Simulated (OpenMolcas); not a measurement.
Pr³⁺: multiconfigurational calculation

System: Pr³⁺, among 2 point charges of −1 e at 2.58 Å, linear (D∞h), whose field is part of the energies.
Method: state-averaged SS-CASPT2, IPEA shift 0.25, imaginary shift 0.1 hartree, closed shells 5s 5p correlated, active space 2 electrons in the shell 4f, basis ANO-RCC-VDZP, DKH2 scalar Hamiltonian, spin-orbit coupling by RASSI with atomic mean-field integrals (OpenMolcas).

**Output (extracts)**
```
--- CASPT2 ---
Orbital specifications:
      -----------------------

      Symmetry species                           1   2
                                                ag  au
      Frozen orbitals                           14   9
      Inactive orbitals                          1   3
      Active orbitals                            0   7
      Secondary orbitals                        21  13
      Deleted orbitals                           0   0
      Number of basis functions                 36  32
Type of calculation                        SS-CASPT2
      Fock operator                              state-specific
      IPEA shift                                 0.25
      Real shift                                 0.00
      Imaginary shift                            0.10
      The input orbitals will be transformed to quasi-canonical
Reference energy:       -9229.7225201794
      E2 (Non-variational):      -0.2009351102
      Shift correction:          -0.0002014378
      E2 (Variational):          -0.2011365480
      Total energy:           -9229.9236567274
      Residual norm:              0.0000000780
      Reference weight:           0.94278
      Contributions to the CASPT2 correlation energy
      Active & Virtual Only:         -0.0034168509
      One Inactive Excited:          -0.0516460210
      Two Inactive Excited:          -0.1458722383
Reference energy:       -9229.7225201794
      E2 (Non-variational):      -0.2009351104
      Shift correction:          -0.0002014378
      E2 (Variational):          -0.2011365482
      Total energy:           -9229.9236567276
      Residual norm:              0.0000000780
      Reference weight:           0.94278
      Contributions to the CASPT2 correlation energy
      Active & Virtual Only:         -0.0034168509
      One Inactive Excited:          -0.0516460212
      Two Inactive Excited:          -0.1458722383
::    CASPT2 Root  1     Total energy:  -9229.92365673
::    CASPT2 Root  2     Total energy:  -9229.92365673
::    CASPT2 Root  3     Total energy:  -9229.92050694
::    CASPT2 Root  4     Total energy:  -9229.92050694
::    CASPT2 Root  5     Total energy:  -9229.91828032
::    CASPT2 Root  6     Total energy:  -9229.91828035
::    CASPT2 Root  7     Total energy:  -9229.91805341
::    CASPT2 Root  8     Total energy:  -9229.91805637
::    CASPT2 Root  9     Total energy:  -9229.91773757
::    CASPT2 Root 10     Total energy:  -9229.91773758
::    CASPT2 Root 11     Total energy:  -9229.91743862
::    CASPT2 Root 12     Total energy:  -9229.89801503
::    CASPT2 Root 13     Total energy:  -9229.89824563
::    CASPT2 Root 14     Total energy:  -9229.89824563
::    CASPT2 Root 15     Total energy:  -9229.89689744
::    CASPT2 Root 16     Total energy:  -9229.89690127
::    CASPT2 Root 17     Total energy:  -9229.89636856
::    CASPT2 Root 18     Total energy:  -9229.89636856
::    CASPT2 Root 19     Total energy:  -9229.81535407
::    CASPT2 Root 20     Total energy:  -9229.80716464
::    CASPT2 Root 21     Total energy:  -9229.80716464
--- CASPT2 ---
Orbital specifications:
      -----------------------

      Symmetry species                           1   2
                                                ag  au
      Frozen orbitals                           14   9
      Inactive orbitals                          1   3
      Active orbitals                            0   7
      Secondary orbitals                        21  13
      Deleted orbitals                           0   0
      Number of basis functions                 36  32
Type of calculation                        SS-CASPT2
      Fock operator                              state-specific
      IPEA shift                                 0.25
      Real shift                                 0.00
      Imaginary shift                            0.10
      The input orbitals will be transformed to quasi-canonical
Reference energy:       -9229.6890865796
      E2 (Non-variational):      -0.2032924463
      Shift correction:          -0.0003093800
      E2 (Variational):          -0.2036018263
      Total energy:           -9229.8926884059
      Residual norm:              0.0000002612
      Reference weight:           0.94014
      Contributions to the CASPT2 correlation energy
      Active & Virtual Only:         -0.0059465953
      One Inactive Excited:          -0.0513320531
      Two Inactive Excited:          -0.1460137979
Reference energy:       -9229.6890865796
      E2 (Non-variational):      -0.2032918456
      Shift correction:          -0.0003086666
      E2 (Variational):          -0.2036005122
      Total energy:           -9229.8926870918
      Residual norm:              0.0000002613
      Reference weight:           0.94014
      Contributions to the CASPT2 correlation energy
      Active & Virtual Only:         -0.0059459966
      One Inactive Excited:          -0.0513320511
      Two Inactive Excited:          -0.1460137979
::    CASPT2 Root  1     Total energy:  -9229.89268841
::    CASPT2 Root  2     Total energy:  -9229.89268709
::    CASPT2 Root  3     Total energy:  -9229.88832272
::    CASPT2 Root  4     Total energy:  -9229.88832273
::    CASPT2 Root  5     Total energy:  -9229.88860510
::    CASPT2 Root  6     Total energy:  -9229.88857181
::    CASPT2 Root  7     Total energy:  -9229.89113124
::    CASPT2 Root  8     Total energy:  -9229.89128095
::    CASPT2 Root  9     Total energy:  -9229.88998105
::    CASPT2 Root 10     Total energy:  -9229.83989791
::    CASPT2 Root 11     Total energy:  -9229.83924583
::    CASPT2 Root 12     Total energy:  -9229.83924582
::    CASPT2 Root 13     Total energy:  -9229.83514835
::    CASPT2 Root 14     Total energy:  -9229.83514808
::    CASPT2 Root 15     Total energy:  -9229.81686306
::    CASPT2 Root 16     Total energy:  -9229.81686306
::    CASPT2 Root 17     Total energy:  -9229.81641056
::    CASPT2 Root 18     Total energy:  -9229.81641251
::    CASPT2 Root 19     Total energy:  -9229.81375655
::    CASPT2 Root 20     Total energy:  -9229.81375656
::    CASPT2 Root 21     Total energy:  -9229.81084002
::    CASPT2 Root 22     Total energy:  -9229.81083999
::    CASPT2 Root 23     Total energy:  -9229.80752719
::    CASPT2 Root 24     Total energy:  -9229.80752755
::    CASPT2 Root 25     Total energy:  -9229.80404399
::    CASPT2 Root 26     Total energy:  -9229.80404400
::    CASPT2 Root 27     Total energy:  -9229.80428065
```

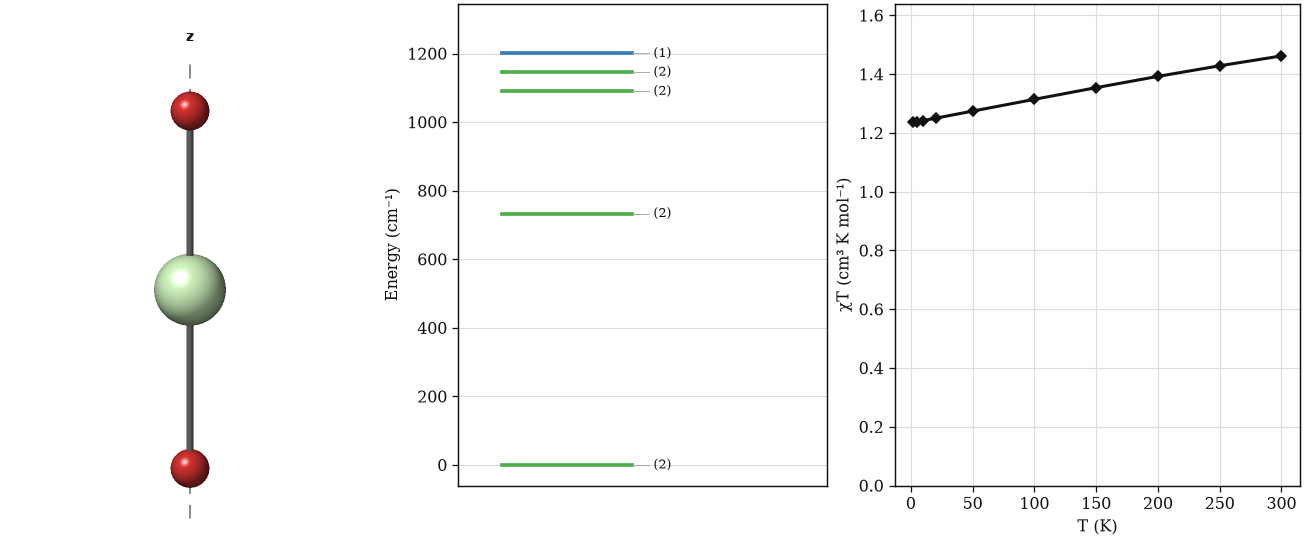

*Pr³⁺ (4f²) among 2 point charges of −1 e at 2.58 Å, arranged as: linear (D∞h), with its levels and susceptibility. Labels give the representation in O, Td, D4 or D3 as the site allows (double group for half-integer spin) where it could be assigned and, in brackets, the degeneracy; spin-free states, where drawn, share the zero of the spin-orbit levels. Powder susceptibility by Van Vleck's formula.*

The ground level is doubly degenerate, 97 % from states of spin multiplicity 3 (of the 28 states of multiplicity 1, 27 enter the spin-orbit step), effective J = 4.01, with |mJ| = 4 the largest share (100 %). Its principal g values are 0.00, 0.00 and 6.28, easy-axis. The next level lies at 733 cm⁻¹. The lowest J multiplet spreads over 1,200 cm⁻¹. χT is 1.24 cm³ K mol⁻¹ at 2 K and 1.46 at 300 K, an effective moment of 3.42 μB.

**The input**
```
&GATEWAY
Coord
1

Pr 0.0 0.0 0.0
Basis=ANO-RCC-VDZP
Group=XYZ
NoMove
AngMom=0.0 0.0 0.0
AMFI
XField
1 Angstrom 0
0.000000 0.000000 2.580000 -1.000000
&SEWARD
&RASSCF
FileOrb=start.orb
Symmetry=1
Spin=3
nActEl=2 0 0
Inactive=15 12
Ras2=0 7
CIRoot=21 21 1
SDav=21
CIMx=300
Iter=120 100
PrWF=0.3
OrbListing=Nothing
MaxOrb=0
>>> COPY $Project.JobIph JOB001
&RASSCF
FileOrb=start.orb
Symmetry=1
Spin=1
nActEl=2 0 0
Inactive=15 12
Ras2=0 7
CIRoot=28 28 1
SDav=28
CIMx=300
Iter=120 100
PrWF=0.3
OrbListing=Nothing
MaxOrb=0
CIOnly
>>> COPY $Project.JobIph JOB002
&RASSI
NrOfJobIphs=2 21 27
1 2 3 4 5 6 7 8 9 10 11 12 13 14 15 16 17 18 19 20 21
1 2 3 4 5 6 7 8 9 10 11 12 13 14 15 16 17 18 19 20 21 22 23 24 25 26 27
IphNames
JOB001
JOB002
EJob
SpinOrbit
DIPRint=1.0
SOCoupling=1000.0
Subsets=2
Property=9
'ANGMOM' 1 'ANGMOM' 2 'ANGMOM' 3 'MLTPL  1' 1 'MLTPL  1' 2 'MLTPL  1' 3
'AMFI' 1 'AMFI' 2 'AMFI' 3
SOProperty=3
'ANGMOM' 1 'ANGMOM' 2 'ANGMOM' 3
>>> COPY JOB001 $Project.JobIph
&CASPT2
Multistate=21 1 2 3 4 5 6 7 8 9 10 11 12 13 14 15 16 17 18 19 20 21
NoMult
Frozen=14 9
IPEA=0.25
Imaginary=0.1
MaxIter=60
WThr=0.0 0.3 0.05
PrWF=0.5
NoMix
>>> COPY JOB002 $Project.JobIph
&CASPT2
Multistate=27 1 2 3 4 5 6 7 8 9 10 11 12 13 14 15 16 17 18 19 20 21 22
23 24 25 26 27
NoMult
Frozen=14 9
IPEA=0.25
Imaginary=0.1
MaxIter=60
WThr=0.0 0.3 0.05
PrWF=0.5
NoMix
```

The file start.orb holds starting orbitals from an earlier step. A driver script formed the levels outside the program, from RASSI's spin-orbit matrix and the CASPT2 energies (for multi-state variants, the effective Hamiltonian), averaged over the components of each term or state. The log and the time are those of the CASPT2 step.

Command:
```bash
OMP_NUM_THREADS=1 MOLCAS_MEM=2252 MOLCAS_PROJECT=a pymolcas a.inp > a.log  # once for each step of the input, in one work folder
```

**Results in brief**

- outcome: converged
- energy of the lowest spin-free term: −9229.92366 hartree
- energy of the lowest spin-orbit level: −9229.93540 hartree
- CASPT2 correlation energy: −0.2011 hartree
- largest spread among components of a term: 32.9 cm⁻¹
- lowest reference weight: 0.928
- hardware: 1 CPU thread, shared host
- wall time: 11 s

**Remarks**

Caveats: point charges have no covalency.
